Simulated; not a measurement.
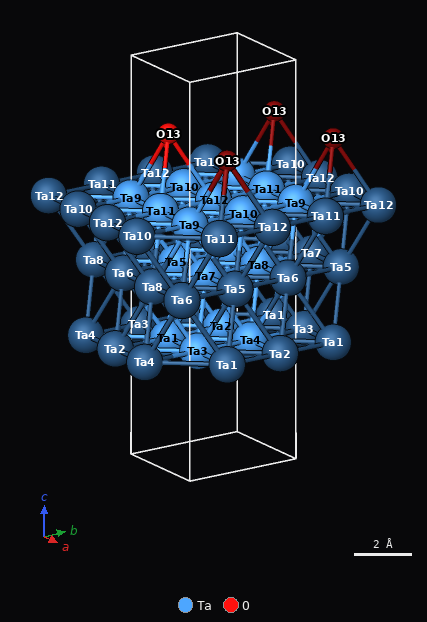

*The structure (ball-and-stick view of the cell of the calculation, with the vacuum cut short, seen slightly off an axis; neighbours outside the cell are drawn fainter; atoms are numbered from 1 in the order of the input). An atom can appear more than once, as a periodic image.*

Near neighbours in the periodic cell (some may lie outside the picture): Ta has 9 Ta at 2.96 Å; Ta has 12 Ta at 2.96 Å; Ta has 1 O at 3.03 Å and 9 Ta at 2.96 Å; O has 3 Ta at 3.03 Å.

**Ta₁₂O: single-point calculation**

System: Ta₁₂O (slab, 13 atoms in the cell).
Method: DFT PBE+D3(BJ), scalar-relativistic, plane waves, PAW, PAW set soft_1, no spin polarisation.

The structure derives from an entry of the Crystallography Open Database. Figures and captions count atoms from 1; the log counts them from 0 in places.

The input
```yaml
crystal:
  lattice:
    - [5.9135916889, 0.0, 0.0]
    - [-2.9567958445, 5.1213206302, 0.0]
    - [0.0, 0.0, 22.1284273952]
  atoms:
    - { symbol: Ta, position: [0.3333333333, 0.1666666667, 0.1807629584] }
    - { symbol: Ta, position: [0.3333333333, 0.6666666667, 0.1807629584] }
    - { symbol: Ta, position: [0.8333333333, 0.1666666667, 0.1807629584] }
    - { symbol: Ta, position: [0.8333333333, 0.6666666667, 0.1807629584] }
    - { symbol: Ta, position: [0.1666666667, 0.3333333333, 0.2898630609] }
    - { symbol: Ta, position: [0.1666666667, 0.8333333333, 0.2898630609] }
    - { symbol: Ta, position: [0.6666666667, 0.3333333333, 0.2898630609] }
    - { symbol: Ta, position: [0.6666666667, 0.8333333333, 0.2898630609] }
    - { symbol: Ta, position: [0.0, 0.0, 0.3989631634] }
    - { symbol: Ta, position: [0.0, 0.5, 0.3989631634] }
    - { symbol: Ta, position: [0.5, 0.0, 0.3989631634] }
    - { symbol: Ta, position: [0.5, 0.5, 0.3989631634] }
    - { symbol: O, position: [0.3333333333, 0.1666666667, 0.5119400124] }
basis:
  ecutwfc: 420
kpoints:
  mp_grid: { grid: [6, 6, 1] }
hamiltonian:
  xc: pbe
  pseudopotentials: { kind: paw, paw: { folder: soft_1 } }
  dispersion: d3bj
scf:
  occupations: { method: gaussian, width: 0.1 }
output:
  forces: true
  eigenvalues: true
efield:
  axis: 3
  dipole_correction: true
  ramp_width: 0.04
```

Run on 2 threads of Arm Neoverse N1, 98 GiB of memory available, shared host.

Run as:
```bash
dft run input.yaml --threads 2 --pin off --max-ram 6144MiB --backend cpu --events-out ev --progress --plain --runs-dir out
```

What the program printed
```
Engine: dft, aarch64-unknown-linux-gnu
Pseudopotentials: kind: paw
Pseudopotential: Ta, paw, valence charge 13, recommended cutoff 420 eV (normal), [file]
Pseudopotential: O, paw, valence charge 6, recommended cutoff 420 eV (normal), [file]
Functional definition: PBE
  parameter kappa = 0.804
  parameter beta = 0.06672455060314922
  exchange = pbe_x(kappa = kappa, mu = beta*pi^2/3)
  correlation = pbe_c(beta = beta)
Crystal: 13 atoms, lattice volume = 670.168 Å³
Basis set: ecut = 420 eV, 13081 PW (Γ), exchange–correlation on 80×80×300 points (8 copies of the dense FFT grid, shifted against one another)
Bands: 98, of which v1, the nominal top of the filled ones, is band 81 counted from 1 (80 counted from 0)
Symmetry: 6 space group operations
Space group: P3m1 (ITA 156), of the structure as read, at distance tolerance 8.8e-5 Å
k-points: 7 of 36 (time reversal used)
Non-local potential: Ta, projectors of the file, l = 0: 3, l = 1: 2, l = 2: 2, l = 3: 1
Non-local potential: O, projectors of the file, l = 0: 2, l = 1: 2, l = 2: 1
PAW form: soft (Blöchl's): semilocal exchange-correlation on the pseudo side does not see the compensation charge
PAW one-centre angular grid: Ta, 590 points (default); XC on 64 Gauss nodes
PAW one-centre angular grid: O, 110 points (default); XC on 64 Gauss nodes
Initial density: superposition of atomic densities (neutral atoms: chi_scale 0, normalization atom)
Initial wavefunctions: pseudopotential atomic-orbital guess
Functional: x = pbe(κ = 0.804, μ = 0.2195149727645171), c = pbe(β = 0.06672455060314922)
SCF iter   1: F=—  HF=-119764.796740 eV  |F-HF|=—  |Δ(HF+E_count)|=         —  Δρ=5.22e-2  dr2=7.54e1  ethr=3.10e-3  p=0.000 e·Å  D=1.54e-6 V/Å  ΔV_dip=-0.00 eV  dr2_dipole=8.29e0  V_vac-E_F(+/−)=7.08/7.08 eV  ⟨swp⟩=10.1  Hψ=3167  notcnv=0
efield: sawtooth ramp at fractional position 0.8264 (placed from the atoms, in the widest stretch of the axis that holds none; the zero of the levels goes with the place), width 0.0400; the density the first Hamiltonian is built on has a dipole p = 0.000 e·Å; the dipole correction subtracts the counter field D = 1.54e-6 V/Å, which shifts the + side's vacuum level by -0.00 eV against the − side's; the planar-averaged density in the ramp window peaks in size at 3.9e-6 e/Å³
preconditioner: auto → LDOS  [insulator: Δε(μ)=0.098 eV  Ē_g=4.112 eV  σ=0.100 eV  W_gap=0.51  n_scr=110 (ndim 8)  ℏωp=11.7 eV  f_vac=0.555  D(μ)=9.23/eV (n_scr^D=52)  ε∞_Penn≈9.0  β→1.0]
SCF iter   2: F=—  HF=-119781.029798 eV  |F-HF|=—  |Δ(HF+E_count)|=    1.62e1  Δρ=1.22e-1  dr2=2.84e2  ethr=3.10e-3  p=-0.942 e·Å  D=-2.54e-1 V/Å  ΔV_dip=5.63 eV  dr2_dipole=8.48e1  V_vac-E_F(+/−)=7.84/2.21 eV  ⟨swp⟩=5.3  Hψ=1862  notcnv=0  defer=40  recentre
SCF iter   3: F=—  HF=-119758.857825 eV  |F-HF|=—  |Δ(HF+E_count)|=    2.22e1  Δρ=3.83e-2  dr2=1.95e1  ethr=3.10e-3  p=-0.106 e·Å  D=-2.86e-2 V/Å  ΔV_dip=0.63 eV  dr2_dipole=3.62e0  V_vac-E_F(+/−)=6.18/5.54 eV  ⟨swp⟩=4.0  Hψ=1676  notcnv=0  defer=39
SCF iter   4: F=—  HF=-119756.756186 eV  |F-HF|=—  |Δ(HF+E_count)|=    2.10e0  Δρ=1.28e-2  dr2=4.14e0  ethr=3.10e-3  p=-0.265 e·Å  D=-7.14e-2 V/Å  ΔV_dip=1.58 eV  dr2_dipole=1.16e-1  V_vac-E_F(+/−)=6.42/4.84 eV  ⟨swp⟩=2.7  Hψ=1118  notcnv=0  defer=36
SCF iter   5: F=—  HF=-119756.730574 eV  |F-HF|=—  |Δ(HF+E_count)|=   2.56e-2  Δρ=2.61e-2  dr2=1.32e1  ethr=2.55e-3  p=-0.401 e·Å  D=-1.08e-1 V/Å  ΔV_dip=2.39 eV  dr2_dipole=3.30e0  V_vac-E_F(+/−)=7.24/4.85 eV  ⟨swp⟩=2.3  Hψ=825  notcnv=0  defer=42  recentre
SCF iter   6: F=—  HF=-119756.817508 eV  |F-HF|=—  |Δ(HF+E_count)|=   8.69e-2  Δρ=1.94e-2  dr2=5.38e0  ethr=2.55e-3  p=-0.337 e·Å  D=-9.10e-2 V/Å  ΔV_dip=2.01 eV  dr2_dipole=1.23e0  V_vac-E_F(+/−)=6.77/4.76 eV  ⟨swp⟩=2.1  Hψ=1051  notcnv=0  defer=36
SCF iter   7: F=—  HF=-119756.529794 eV  |F-HF|=—  |Δ(HF+E_count)|=   2.88e-1  Δρ=2.78e-3  dr2=1.71e-1  ethr=2.55e-3  p=-0.391 e·Å  D=-1.05e-1 V/Å  ΔV_dip=2.33 eV  dr2_dipole=4.56e-2  V_vac-E_F(+/−)=7.06/4.72 eV  ⟨swp⟩=2.0  Hψ=842  notcnv=0  defer=34
SCF iter   8: F=—  HF=-119756.538993 eV  |F-HF|=—  |Δ(HF+E_count)|=   9.20e-3  Δρ=4.09e-3  dr2=2.53e-1  ethr=1.06e-4  p=-0.398 e·Å  D=-1.08e-1 V/Å  ΔV_dip=2.38 eV  dr2_dipole=5.91e-2  V_vac-E_F(+/−)=7.06/4.68 eV  ⟨swp⟩=2.0  Hψ=945  notcnv=0  defer=34
SCF iter   9: F=—  HF=-119756.531798 eV  |F-HF|=—  |Δ(HF+E_count)|=   7.20e-3  Δρ=3.83e-4  dr2=1.06e-3  ethr=1.06e-4  p=-0.393 e·Å  D=-1.06e-1 V/Å  ΔV_dip=2.35 eV  dr2_dipole=3.13e-5  V_vac-E_F(+/−)=7.03/4.68 eV  ⟨swp⟩=1.9  Hψ=673  notcnv=0  defer=34
SCF iter  10: F=—  HF=-119756.532224 eV  |F-HF|=—  |Δ(HF+E_count)|=   4.27e-4  Δρ=7.81e-4  dr2=1.00e-2  ethr=6.56e-7  p=-0.396 e·Å  D=-1.07e-1 V/Å  ΔV_dip=2.36 eV  dr2_dipole=1.82e-3  V_vac-E_F(+/−)=7.03/4.67 eV  ⟨swp⟩=3.1  Hψ=1038  notcnv=0  defer=34
SCF iter  11: F=—  HF=-119756.531895 eV  |F-HF|=—  |Δ(HF+E_count)|=   3.29e-4  Δρ=7.81e-5  dr2=1.37e-4  ethr=6.56e-7  p=-0.398 e·Å  D=-1.08e-1 V/Å  ΔV_dip=2.38 eV  dr2_dipole=4.52e-5  V_vac-E_F(+/−)=7.05/4.67 eV  ⟨swp⟩=2.0  Hψ=882  notcnv=0  defer=34
SCF iter  12: F=—  HF=-119756.531879 eV  |F-HF|=—  |Δ(HF+E_count)|=   1.66e-5  Δρ=1.27e-5  dr2=2.60e-6  ethr=8.44e-8  p=-0.398 e·Å  D=-1.08e-1 V/Å  ΔV_dip=2.38 eV  dr2_dipole=3.47e-7  V_vac-E_F(+/−)=7.05/4.67 eV  ⟨swp⟩=1.7  Hψ=691  notcnv=0  defer=34
SCF iter  13: F=—  HF=-119756.532068 eV  |F-HF|=—  |Δ(HF+E_count)|=   1.89e-4  Δρ=2.55e-5  dr2=8.99e-6  ethr=1.60e-9  p=-0.398 e·Å  D=-1.08e-1 V/Å  ΔV_dip=2.38 eV  dr2_dipole=1.32e-6  V_vac-E_F(+/−)=7.05/4.67 eV  ⟨swp⟩=2.6  Hψ=961  notcnv=0  defer=34
SCF iter  14: F=—  HF=-119756.532067 eV  |F-HF|=—  |Δ(HF+E_count)|=   1.99e-7  Δρ=7.74e-6  dr2=9.15e-7  ethr=1.60e-9  p=-0.398 e·Å  D=-1.08e-1 V/Å  ΔV_dip=2.38 eV  dr2_dipole=1.50e-7  V_vac-E_F(+/−)=7.05/4.67 eV  ⟨swp⟩=2.0  Hψ=713  notcnv=0  defer=34
SCF iter  15: F=-119756.532067 eV  HF=-119756.532067 eV  |F-HF|=5.62e-9  |Δ(HF+E_count)|=   2.94e-9  Δρ=4.69e-7  dr2=2.04e-9  ethr=6.17e-11  p=-0.398 e·Å  D=-1.08e-1 V/Å  ΔV_dip=2.38 eV  dr2_dipole=6.49e-11  V_vac-E_F(+/−)=7.05/4.67 eV  ⟨swp⟩=17.6  Hψ=3428  notcnv=0
SCF 1 converged in 15 iterations: F = -119756.532067 eV  dr2 = 2.04e-9
  greatest PAW one-centre occupation: 0.999 electrons in one spin orbital (limit 2), on the Ta atom at site 7 (counted from 0), in its partial waves of l = 0
```

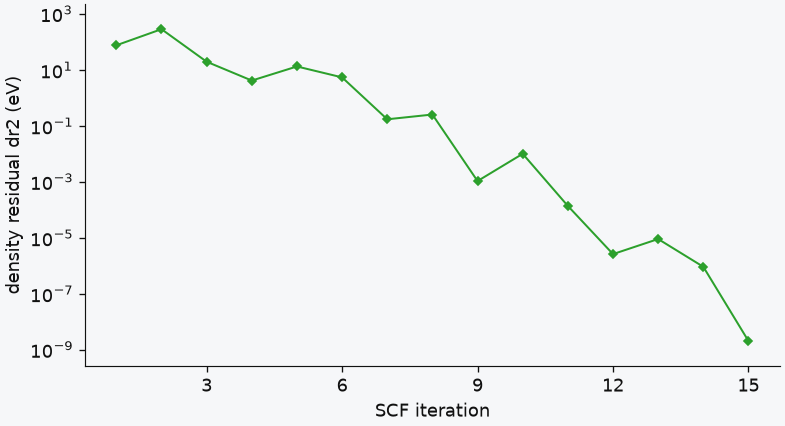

*Convergence of the self-consistent field: density residual dr2 against the SCF iteration.*

The residual falls unevenly and jumps up by a factor of two or more 4 times on the way down.

```
SCF converged after 15 iterations
Free energy (F): -119756.532067 eV
Harris-Foulkes:  -119756.532067 eV  (|F-HF|=5.62e-9)
Internal energy: -119756.410163 eV  (E = F + TS)
E sigma→0 (E₀):  -119756.471115 eV
Entropy (-TS):   -0.121904 eV (-9.377 meV/atom)
Fermi energy:    2.388509 eV
Dipole field:    D = -0.107567 V/Å  (p = -0.398385 e·Å, saw-weighted, corrected)
Work function:   Φ+ = 7.0476 eV   Φ− = 4.6673 eV
Levels:          The Fermi level and band energies are counted from a zero that moves with the ramp; work functions are not
--- Per-component energies (eV) ---
  E_band       = -3864.824017
  E_kinetic    = 4848.583860
  E_local      = -133306.210112  (includes V_loc(G=0)·N_el)
  E_nonlocal   = -80.009763
  E_hartree    = 64416.242762
  E_xc         = -3905.886636
  E_vxc        = -2866.988465  (∫ρ·V_xc dr)
  E_paw        = -99813.582568  (= ΣΔE_a)
  E_vpaw       = -1274.115480  (= ΣTr[D̂ρ^β])
  E_aug_tail   = 0.001784  (compensation charges beyond the density's cutoff)
  E_efield     = 0.021427  (sawtooth field / dipole correction)
  E_vefield    = -18.567885  (∫n·V_field dr)
  E_ewald      = 48089.579938
  E_disp       = -5.150855  (pairwise vdW)
  E_smearing   = -0.121904  (= −TS)
  E_closure    = 0.000000  (closes the sum)
  Σ components = -119756.532067   (vs F -119756.532067, Δ=0.00e0)
--- Forces (eV/Å), atoms counted from 1 ---
  atom   1  Ta    -0.00000000    -0.00000000    -0.17847577
  atom   2  Ta     0.02485355     0.01434920    -0.07958386
  atom   3  Ta     0.00000000    -0.02869840    -0.07958386
  atom   4  Ta    -0.02485355     0.01434920    -0.07958386
  atom   5  Ta     0.00158882    -0.00091730     0.04190352
  atom   6  Ta    -0.00000000     0.00183461     0.04190352
  atom   7  Ta    -0.00158882    -0.00091730     0.04190352
  atom   8  Ta     0.00000000     0.00000000    -0.19775976
  atom   9  Ta    -0.17088041    -0.09865785     1.61327700
  atom  10  Ta    -0.00000000    -0.00000000     0.01167048
  atom  11  Ta     0.17088041    -0.09865785     1.61327700
  atom  12  Ta    -0.00000000     0.19731570     1.61327700
  atom  13  O     -0.00000000    -0.00000000    -4.36223112
  max |Σ_I F_I| component: 6.19e-6 eV/Å
--- Band table (eV; the first three rows and the last of 7) ---
  k-point 0: bands = ["-65.4970", "-65.4349", "-65.4349", "-65.4140", "-65.3367", "-65.2684", "-65.2684", "-65.2647", "-65.2038", "-65.1442", "-65.1442", "-65.1425", "-32.3879", "-32.3574", "-32.3574", "-32.2995", "-32.2648", "-32.2547", "-32.2547", "-32.2085", "-32.1976", "-32.1976", "-32.0025", "-31.9166", "-31.9124", "-31.9124", "-31.7614", "-31.7614", "-31.7605", "-31.7077", "-31.7077", "-31.6930", "-31.5696", "-31.5696", "-31.5621", "-31.5165", "-31.5120", "-31.5120", "-31.4905", "-31.4905", "-31.4656", "-31.4291", "-31.4291", "-31.4266", "-31.3520", "-31.3520", "-31.2578", "-31.2578", "-12.8851", "-5.1903", "-3.5863", "-2.5465", "-1.8199", "-1.8143", "-1.8143", "-1.6860", "-1.6745", "-1.6745", "-0.9854", "-0.9671", "-0.9671", "-0.7027", "-0.6917", "-0.6917", "0.4313", "0.5585", "0.5585", "1.2947", "1.6744", "1.6744", "1.7392", "1.9494", "1.9579", "1.9579", "2.2827", "2.4303", "2.5627", "2.5627", "2.6215", "2.7370", "2.7370", "3.0396", "3.0396", "3.1377", "3.1377", "3.1389", "3.2095", "3.2095", "3.3249", "3.5434", "3.5434", "3.9377", "4.3395", "4.3395", "4.6881", "4.8753", "4.8753", "4.8777"]
  k-point 1: bands = ["-65.4927", "-65.4381", "-65.4349", "-65.4152", "-65.3321", "-65.2723", "-65.2684", "-65.2655", "-65.1997", "-65.1478", "-65.1442", "-65.1429", "-32.3537", "-32.3271", "-32.3112", "-32.2822", "-32.2369", "-32.2293", "-32.2192", "-32.1777", "-32.1690", "-32.1517", "-31.9988", "-31.9336", "-31.9224", "-31.9191", "-31.7590", "-31.7579", "-31.7552", "-31.7366", "-31.7300", "-31.6879", "-31.6120", "-31.6075", "-31.5598", "-31.5532", "-31.5057", "-31.5038", "-31.4994", "-31.4979", "-31.4754", "-31.4590", "-31.4575", "-31.4168", "-31.3914", "-31.3671", "-31.3134", "-31.2690", "-12.8847", "-4.9429", "-3.3372", "-2.2821", "-1.9392", "-1.6551", "-1.6503", "-1.6148", "-1.4868", "-1.4799", "-0.8821", "-0.7253", "-0.7139", "-0.5571", "-0.5392", "-0.5331", "0.4714", "0.6045", "0.6211", "1.2615", "1.5651", "1.6079", "1.6596", "1.9612", "2.0344", "2.0620", "2.1467", "2.2733", "2.2865", "2.3208", "2.3904", "2.5729", "2.8841", "2.9576", "2.9895", "2.9901", "3.0589", "3.1824", "3.2047", "3.2144", "3.2290", "3.2804", "3.4404", "3.6417", "3.8410", "3.9349", "4.3483", "4.6177", "4.6207", "4.9016"]
  k-point 2: bands = ["-65.4810", "-65.4481", "-65.4349", "-65.4169", "-65.3195", "-65.2848", "-65.2684", "-65.2658", "-65.1888", "-65.1587", "-65.1442", "-65.1430", "-32.2783", "-32.2520", "-32.2364", "-32.1911", "-32.1744", "-32.1703", "-32.1413", "-32.1089", "-32.0996", "-32.0268", "-31.9937", "-31.9497", "-31.9441", "-31.9424", "-31.8112", "-31.8073", "-31.7448", "-31.7443", "-31.7262", "-31.7170", "-31.6810", "-31.6763", "-31.6515", "-31.5954", "-31.5459", "-31.5428", "-31.5406", "-31.5148", "-31.4835", "-31.4789", "-31.4753", "-31.4597", "-31.4272", "-31.4080", "-31.3851", "-31.2999", "-12.8841", "-4.2566", "-2.6712", "-2.4305", "-1.5778", "-1.5504", "-1.2613", "-1.2563", "-1.0111", "-1.0042", "-0.6971", "-0.1559", "-0.1394", "-0.1359", "-0.0091", "0.0140", "0.5440", "0.6889", "0.7844", "1.0936", "1.2298", "1.3359", "1.4110", "1.5321", "1.6105", "1.7867", "1.8570", "1.9286", "2.2738", "2.2883", "2.2914", "2.3441", "2.3789", "2.4039", "2.5010", "2.6034", "2.7216", "2.7786", "2.8382", "3.0401", "3.1172", "3.2105", "3.4306", "3.5471", "3.6142", "3.8181", "4.1154", "4.2688", "4.3085", "4.8945"]
  k-point 6: bands = ["-65.4603", "-65.4599", "-65.4456", "-65.4151", "-65.2946", "-65.2946", "-65.2912", "-65.2583", "-65.1667", "-65.1667", "-65.1652", "-65.1360", "-32.1686", "-32.1608", "-32.1502", "-32.1302", "-32.1168", "-32.0906", "-32.0426", "-32.0383", "-32.0326", "-31.9730", "-31.9698", "-31.9592", "-31.9565", "-31.9561", "-31.9292", "-31.8523", "-31.8493", "-31.8428", "-31.7297", "-31.7010", "-31.6946", "-31.6936", "-31.6638", "-31.6622", "-31.6363", "-31.6356", "-31.5186", "-31.5116", "-31.5110", "-31.5064", "-31.4640", "-31.4596", "-31.4580", "-31.4072", "-31.4064", "-31.4054", "-12.8836", "-2.7428", "-2.7426", "-2.7354", "-1.4014", "-1.3835", "-1.3749", "-0.1285", "-0.1238", "-0.0991", "-0.0881", "-0.0728", "-0.0644", "0.4705", "0.5742", "0.5940", "0.6499", "0.6619", "0.6768", "0.7980", "0.8096", "0.8116", "0.8697", "0.8844", "1.3393", "1.4404", "1.4603", "1.5521", "1.5717", "1.5806", "1.7215", "1.7758", "1.9067", "1.9759", "2.1681", "2.2372", "2.4732", "2.6596", "3.0860", "3.1412", "3.1871", "3.4678", "3.4770", "3.5048", "3.9362", "3.9573", "3.9692", "4.3599", "4.4602", "4.5896"]
```

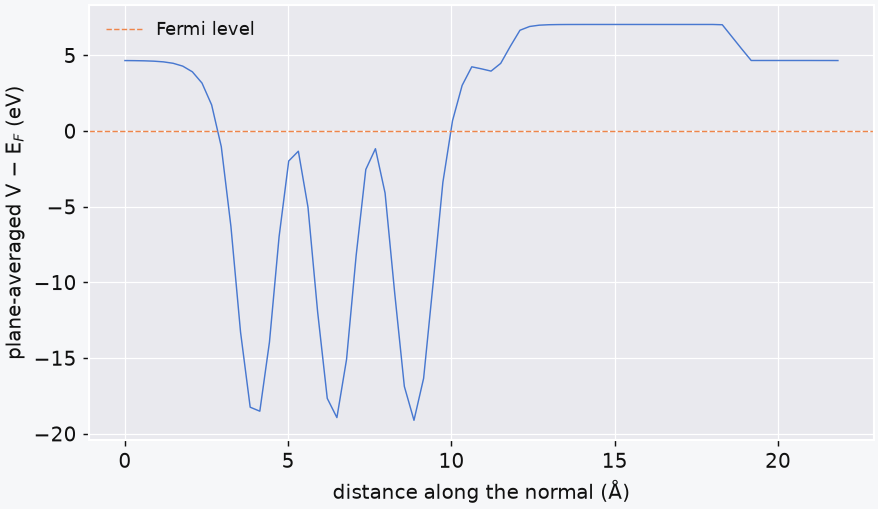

*Plane average of the electrostatic potential energy of an electron across the cell, from the Fermi level.*

The vacuum level lies 7.05 eV above the Fermi level on the upper side and 4.67 eV on the lower.

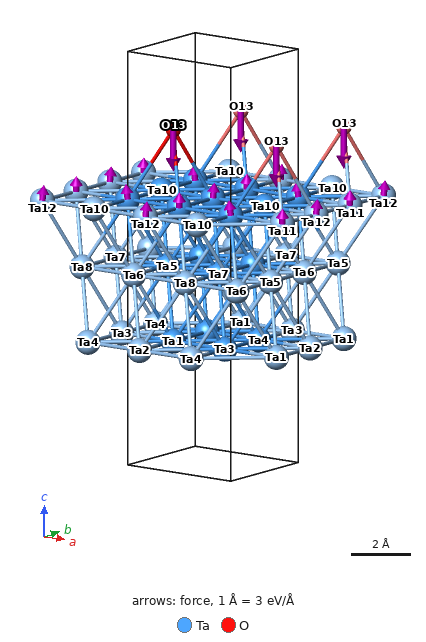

*Forces on the atoms as pink arrows (ball-and-stick view of the cell of the calculation, with the vacuum cut short, seen slightly off an axis; neighbours outside the cell are drawn fainter; atoms are numbered from 1 in the order of the input); the smallest are left out.*

The largest act on O13 (4.36 eV/Å); Ta9, Ta11, Ta12 (1.63 eV/Å). The geometry is not a stationary point of this energy.

Results in brief

```csv
quantity,value
outcome,converged
electrons treated,162
free energy,−119756.5321 eV
"work function, top face",7.05 eV
"work function, bottom face",4.67 eV
Fermi energy,2.389 eV
gap on the k-point mesh,none (metallic)
work function (upper face),7.05 eV
largest force (length of the vector),4.362 eV/Å
wall time,53 s (CPU time 1.7 min)
peak memory,1.1 GiB
```

Remarks

Spin–orbit coupling is left out, which matters for Ta.
